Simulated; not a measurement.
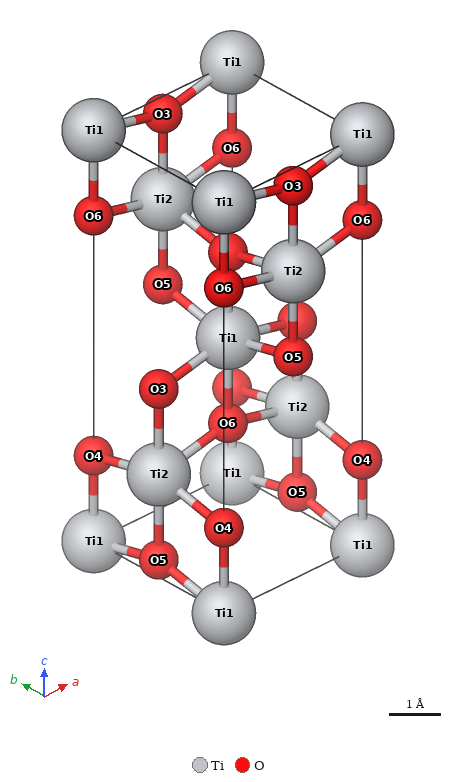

Fig. 1: The structure as given in the input (ball-and-stick view of the cell 2 times as large as that of the calculation, set on its symmetry axes, seen at an oblique angle; atoms are numbered from 1 in the order of the input).

## Single-point calculation of TiO2

TiO2 (I4₁/amd, 6 atoms in the cell), computed with DFT, LDA, paw_fr, spin-orbit coupling.

The structure derives from a Materials Project entry. Figures and captions count atoms from 1; the log counts them from 0 in places.

**The input**
```yaml
crystal:
  lattice:
    - [-1.8693442328, 1.8693442328, 4.7295730421]
    - [1.8693442328, -1.8693442328, 4.7295730421]
    - [1.8693442328, 1.8693442328, -4.7295730421]
  atoms:
    - { symbol: Ti, position: [0.0, 0.0, 0.0] }
    - { symbol: Ti, position: [0.75, 0.25, 0.5] }
    - { symbol: O, position: [0.9579310616, 0.4579310616, 0.5] }
    - { symbol: O, position: [0.2079310616, 0.2079310616, 0.0] }
    - { symbol: O, position: [0.5420689384, 0.0420689384, 0.5] }
    - { symbol: O, position: [0.7920689384, 0.7920689384, 0.0] }
basis:
  ecutwfc: 420
kpoints:
  mp_grid: { grid: [8, 8, 8], shift: [0.5, 0.5, 0.5] }
hamiltonian:
  xc: lda
  pseudopotentials: { kind: paw_fr }
scf:
  occupations: { method: gaussian, width: 0.02 }
output:
  forces: true
  eigenvalues: true
  stress: true
magnetization:
  noncollinear: true
  spin_orbit: true
```

Launch command:
```bash
dft run input.yaml --threads 8 --pin off --max-ram 20480MiB --backend cpu --events-out ev --progress --plain --runs-dir out
```

**What the program printed**
```
basis.fft_grid_basis auto: the FFT boxes are laid along the combinations [[1, 0, 1], [0, 1, 1], [0, 0, 1]] of the cell's own vectors, 3.739, 3.739 and 5.418 Å long. The dense box has 25×25×40 points. Along the cell's own vectors, as sized, it would have 40×40×40, 2.56 times as many. Of the 16 symmetry operations that the crystal satisfies within crystal.symmetry.tolerance (time reversal apart; of a slab, those that keep its plane) the dense box along the cell's own vectors carries 16, and the one as laid loses 14 of those. basis.fft_grid_basis: typed keeps the cell's own vectors: state it where this run's energies or levels are differenced outside the engine with another run's, or held beside a run that keeps those vectors.
Engine: dft, x86_64-unknown-linux-gnu
Pseudopotentials: kind: paw_fr
Pseudopotential: Ti, paw_fr, valence charge 12, recommended cutoff 420 eV (normal), Ti.paw#standard-fr
Pseudopotential: O, paw_fr, valence charge 6, recommended cutoff 420 eV (normal), O.paw#standard-fr
Functional definition: SPW92
  exchange = slater_x
  correlation = pw_c
non-collinear run that drives no moment, with spin-orbit: no starting moment large enough to seed its density (crystal.atoms[].spin), no starting occupations that ask for one, no magnetisation constraint and no magnetic field, so the semilocal B_xc is pinned to zero
Crystal: 6 atoms, lattice volume = 66.109 Å³
Basis set: ecut = 420 eV, 1283 PW (Γ), FFT grids on a1+a3, a2+a3, a3
Bands: 60, of which v1, the nominal top of the filled ones, is band 48 counted from 1 (47 counted from 0)
Symmetry: 16 space group operations + 16 with time reversal
Magnetic group: BNS 141.552 (UNI 1212), of the structure as read, at distance tolerance 4.0e-5 Å
k-points: 56 of 512
Projection manifold: j_resolved (fully-relativistic pseudo-atomic orbitals)
Non-local potential: Ti, projectors of the file, l = 0: 3, l = 1: 4, l = 2: 6, l = 3: 2
Non-local potential: O, projectors of the file, l = 0: 2, l = 1: 4, l = 2: 2
PAW form: soft (Blöchl's): semilocal exchange-correlation on the pseudo side does not see the compensation charge
PAW frozen core: Ti, regenerated for the run's functional, and the local potential with it (the file was generated under x = pbe(κ = 0.804, μ = 0.2195149727645171), c = pbe(β = 0.06672455060314922))
PAW frozen core: O, regenerated for the run's functional, and the local potential with it (the file was generated under x = pbe(κ = 0.804, μ = 0.2195149727645171), c = pbe(β = 0.06672455060314922))
PAW one-centre angular grid: Ti, 590 points (default); XC on 64 Gauss nodes
PAW one-centre angular grid: O, 110 points (default); XC on 64 Gauss nodes
Initial density: superposition of atomic densities (chi_scale 0.1, normalization cell, long waves kept (reshape's long-wave potential 0.00 eV rms))
Initial wavefunctions: pseudopotential atomic-orbital guess
Functional: x = slater, c = lda
SCF iter   1: F=—  HF=-7131.250978 eV  |F-HF|=—  |Δ(HF+E_count)|=         —  Δρ=5.74e-2  dr2=2.32e0  dr2_m=0.00e0 (ungated)  ethr=3.10e-3  |M|=0.00e0 ∫|m|=0.00e0 μB  |m|>n=0.0e0 m-floor=0.0e0 τ_xc=0.0e0  β_m=0.30  ⟨swp⟩=5.9  Hψ=7800  notcnv=0
preconditioner: auto → none  [insulator: Δε(μ)=2.252 eV  Ē_g=9.864 eV  σ=0.020 eV  W_gap=1.00  n_scr=14 (ndim 8)  ℏωp=25.8 eV  f_vac=0.000  D(μ)=0.00/eV (n_scr^D=0)  ε∞_Penn≈7.9]
SCF iter   2: F=—  HF=-7130.735909 eV  |F-HF|=—  |Δ(HF+E_count)|=   5.15e-1  Δρ=3.58e-2  dr2=6.88e-1  dr2_m=0.00e0 (ungated)  ethr=3.10e-3  |M|=0.00e0 ∫|m|=0.00e0 μB  |m|>n=0.0e0 m-floor=0.0e0 τ_xc=0.0e0  β_m=0.39  ⟨swp⟩=2.0  Hψ=2834  notcnv=0  defer=296
SCF iter   3: F=—  HF=-7130.658791 eV  |F-HF|=—  |Δ(HF+E_count)|=   7.71e-2  Δρ=2.50e-2  dr2=4.16e-1  dr2_m=0.00e0 (ungated)  ethr=1.43e-3  |M|=0.00e0 ∫|m|=0.00e0 μB  |m|>n=0.0e0 m-floor=0.0e0 τ_xc=0.0e0  β_m=0.36  ⟨swp⟩=2.4  Hψ=2421  notcnv=0  defer=296
SCF iter   4: F=—  HF=-7130.598465 eV  |F-HF|=—  |Δ(HF+E_count)|=   6.03e-2  Δρ=8.21e-3  dr2=1.70e-2  dr2_m=0.00e0 (ungated)  ethr=8.66e-4  |M|=0.00e0 ∫|m|=0.00e0 μB  |m|>n=0.0e0 m-floor=0.0e0 τ_xc=0.0e0  β_m=0.53  ⟨swp⟩=2.6  Hψ=2845  notcnv=0  defer=296
SCF iter   5: F=—  HF=-7130.600919 eV  |F-HF|=—  |Δ(HF+E_count)|=   2.45e-3  Δρ=1.20e-3  dr2=5.96e-4  dr2_m=0.00e0 (ungated)  ethr=3.54e-5  |M|=0.00e0 ∫|m|=0.00e0 μB  |m|>n=0.0e0 m-floor=0.0e0 τ_xc=0.0e0  β_m=0.70  ⟨swp⟩=2.4  Hψ=2921  notcnv=0  defer=296
SCF iter   6: F=—  HF=-7130.600866 eV  |F-HF|=—  |Δ(HF+E_count)|=   5.26e-5  Δρ=4.30e-4  dr2=1.38e-4  dr2_m=0.00e0 (ungated)  ethr=1.24e-6  |M|=0.00e0 ∫|m|=0.00e0 μB  |m|>n=0.0e0 m-floor=0.0e0 τ_xc=0.0e0  β_m=0.69  ⟨swp⟩=2.0  Hψ=3064  notcnv=0  defer=296
SCF iter   7: F=—  HF=-7130.600838 eV  |F-HF|=—  |Δ(HF+E_count)|=   2.78e-5  Δρ=1.19e-4  dr2=1.09e-5  dr2_m=0.00e0 (ungated)  ethr=2.88e-7  |M|=0.00e0 ∫|m|=0.00e0 μB  |m|>n=0.0e0 m-floor=0.0e0 τ_xc=0.0e0  β_m=0.73  ⟨swp⟩=2.0  Hψ=2023  notcnv=0  defer=296
SCF iter   8: F=—  HF=-7130.600835 eV  |F-HF|=—  |Δ(HF+E_count)|=   3.37e-6  Δρ=1.53e-5  dr2=1.87e-7  dr2_m=0.00e0 (ungated)  ethr=2.27e-8  |M|=0.00e0 ∫|m|=0.00e0 μB  |m|>n=0.0e0 m-floor=0.0e0 τ_xc=0.0e0  β_m=0.73  ⟨swp⟩=2.1  Hψ=2241  notcnv=0  defer=296
SCF iter   9: F=-7130.600835 eV  HF=-7130.600835 eV  |F-HF|=4.82e-11  |Δ(HF+E_count)|=   1.31e-8  Δρ=1.14e-6  dr2=3.06e-10  dr2_m=0.00e0 (ungated)  ethr=2.08e-10  |M|=0.00e0 ∫|m|=0.00e0 μB  |m|>n=0.0e0 m-floor=0.0e0 τ_xc=0.0e0  ⟨swp⟩=9.9  Hψ=6801  notcnv=0
SCF 1 converged in 9 iterations: F = -7130.600835 eV  dr2 = 3.06e-10
  greatest PAW one-centre occupation: 0.999 electrons in one spin orbital (limit 2), on the Ti atom at site 1 (counted from 0), in its partial waves of l = 0
SCF converged after 9 iterations
Magnetization: |M| = 0.0000 μB,  M = (+0.0000, +0.0000, +0.0000) μB
Absolute magnetization: 0.0000 μB (∫|m|)
  site 0: m = (+0.0000, +0.0000, +0.0000) μB, |m| = 0.0000 μB  (R = 0.79 Å)
  site 1: m = (+0.0000, +0.0000, +0.0000) μB, |m| = 0.0000 μB  (R = 0.79 Å)
  site 2: m = (+0.0000, +0.0000, +0.0000) μB, |m| = 0.0000 μB  (R = 0.79 Å)
  site 3: m = (+0.0000, +0.0000, +0.0000) μB, |m| = 0.0000 μB  (R = 0.79 Å)
  site 4: m = (+0.0000, +0.0000, +0.0000) μB, |m| = 0.0000 μB  (R = 0.79 Å)
  site 5: m = (+0.0000, +0.0000, +0.0000) μB, |m| = 0.0000 μB  (R = 0.79 Å)
Free energy (F): -7130.600835 eV
Harris-Foulkes:  -7130.600835 eV  (|F-HF|=4.82e-11)
Internal energy: -7130.600835 eV  (E = F + TS)
E sigma→0 (E₀):  -7130.600835 eV
Fermi energy:    8.391040 eV
--- Per-component energies (eV) ---
  E_band       = -446.706199
  E_kinetic    = 1246.016405
  E_local      = -3528.265765  (includes V_loc(G=0)·N_el)
  E_nonlocal   = 212.203884
  E_hartree    = 1362.928475
  E_xc         = -486.070700
  E_vxc        = -619.808489  (∫ρ·V_xc dr)
  E_paw        = -2581.862110  (= ΣΔE_a)
  E_vpaw       = -482.719939  (= ΣTr[D̂ρ^β])
  E_aug_tail   = 0.010238  (compensation charges beyond the density's cutoff)
  E_ewald      = -3356.603079
  E_core_change = 1.041817  (= ΣΔE_core)
  E_smearing   = -0.000000  (= −TS)
  E_closure    = -0.000000  (closes the sum)
  Σ components = -7130.600835   (vs F -7130.600835, Δ=0.00e0)
--- Forces (eV/Å), atoms counted from 1 ---
  atom   1  Ti    -0.00000000    -0.00000000    -0.00000000
  atom   2  Ti     0.00000000    -0.00000000     0.00000000
  atom   3  O      0.00000000     0.00000000    -0.00055686
  atom   4  O      0.00000000     0.00000000    -0.00055686
  atom   5  O      0.00000000     0.00000000     0.00055686
  atom   6  O      0.00000000     0.00000000     0.00055686
  max |Σ_I F_I| component: 6.83e-18 eV/Å
--- Stress (GPa, compression-positive) ---
        0.024136      -0.000000       0.000000
       -0.000000       0.024136      -0.000000
        0.000000      -0.000000      -0.039240
  P = ⅓ Tr σ = 0.0030 GPa (0.030 kbar)
--- Band table (eV; the first three rows and the last of 56) ---
  k-point 0: bands = ["-48.2459", "-48.2459", "-48.1791", "-48.1791", "-25.3892", "-25.3892", "-25.1909", "-25.1909", "-24.7752", "-24.7752", "-24.6382", "-24.6382", "-24.5458", "-24.5458", "-24.4644", "-24.4644", "-9.9672", "-9.9672", "-8.9537", "-8.9537", "-8.8014", "-8.8014", "-8.4842", "-8.4842", "3.1105", "3.1105", "3.2267", "3.2267", "3.2522", "3.2522", "3.7739", "3.7739", "4.8618", "4.8618", "5.3155", "5.3155", "5.4824", "5.4824", "6.0536", "6.0536", "6.2380", "6.2380", "6.3047", "6.3047", "6.6287", "6.6287", "7.0307", "7.0307", "10.1210", "10.1210", "10.3302", "10.3302", "10.9107", "10.9107", "11.2188", "11.2188", "11.2854", "11.2854", "11.4720", "11.4720"]
  k-point 1: bands = ["-48.2362", "-48.2362", "-48.1851", "-48.1851", "-25.3886", "-25.3886", "-25.2445", "-25.2445", "-24.7748", "-24.7748", "-24.6826", "-24.6826", "-24.5656", "-24.5656", "-24.4792", "-24.4792", "-9.5362", "-9.5362", "-8.7161", "-8.7161", "-8.6112", "-8.6112", "-8.3544", "-8.3544", "2.6330", "2.6330", "2.8971", "2.8971", "3.0985", "3.0985", "3.9230", "3.9230", "4.3388", "4.3388", "4.7679", "4.7679", "4.8155", "4.8155", "5.3380", "5.3380", "5.5390", "5.5390", "6.3401", "6.3401", "6.7477", "6.7477", "7.0885", "7.0885", "10.3726", "10.3726", "10.5860", "10.5860", "10.9750", "10.9750", "11.1415", "11.1415", "11.2855", "11.2855", "11.8139", "11.8139"]
  k-point 2: bands = ["-48.2226", "-48.2226", "-48.1950", "-48.1950", "-25.3800", "-25.3800", "-25.3053", "-25.3053", "-24.7808", "-24.7808", "-24.7237", "-24.7237", "-24.5694", "-24.5694", "-24.5052", "-24.5052", "-9.0123", "-9.0123", "-8.5432", "-8.5432", "-8.3850", "-8.3850", "-8.2409", "-8.2409", "2.4824", "2.4824", "2.7233", "2.7233", "2.9115", "2.9115", "3.6844", "3.6844", "3.7897", "3.7897", "3.9719", "3.9719", "4.4021", "4.4021", "4.4273", "4.4273", "5.1545", "5.1545", "6.1234", "6.1234", "6.9078", "6.9078", "7.2883", "7.2883", "10.5546", "10.5546", "10.9231", "10.9231", "10.9414", "10.9414", "11.3067", "11.3067", "12.0733", "12.0733", "12.2946", "12.2946"]
  k-point 55: bands = ["-48.2144", "-48.2144", "-48.2116", "-48.2116", "-25.2810", "-25.2810", "-25.2746", "-25.2746", "-24.6824", "-24.6824", "-24.6422", "-24.6422", "-24.5734", "-24.5734", "-24.5299", "-24.5299", "-9.4814", "-9.4814", "-9.3846", "-9.3846", "-8.8277", "-8.8277", "-8.7648", "-8.7648", "3.1243", "3.1243", "3.5374", "3.5374", "3.5864", "3.5864", "3.6349", "3.6349", "4.9683", "4.9683", "5.1237", "5.1237", "5.8063", "5.8063", "5.9790", "5.9790", "6.0168", "6.0168", "6.3379", "6.3379", "6.9888", "6.9888", "7.0320", "7.0320", "9.9429", "9.9429", "10.1810", "10.1810", "11.0690", "11.0690", "11.2162", "11.2162", "11.2293", "11.2293", "11.8007", "11.8007"]
```

**Results in brief**

- outcome: converged
- space group (tolerance 0.01 Å): I4₁/amd (141)
- electrons treated: 48
- free energy: −7130.6008 eV
- Fermi energy: 8.391 eV
- gap on the k-point mesh: 2.13 eV
- net moment of the cell: 0.00 μB
- integrated absolute moment: 0.00 μB
- pressure: 0.00 GPa
- largest force (length of the vector): 0.001 eV/Å
- hardware: 8 threads of Intel Xeon @ 2.50GHz (Skylake/Cascade Lake), 192 GiB of memory available, shared host
- wall time: 10 s (CPU time 66 s)
- peak memory: 1 GiB

**Notes**

Settings chosen away from the usual ones: kpoints.mp_grid.grid set to [8, 8, 8] (from [10, 10, 10]); hamiltonian.pseudopotentials set to {"kind": "paw_fr"}; magnetization set to {"noncollinear": true, "spin_orbit": true}; kpoints.mp_grid.shift set to [0.5, 0.5, 0.5]. These settings are looser than, or depart from, a standard set-up, so the numbers are not reference values for this system.
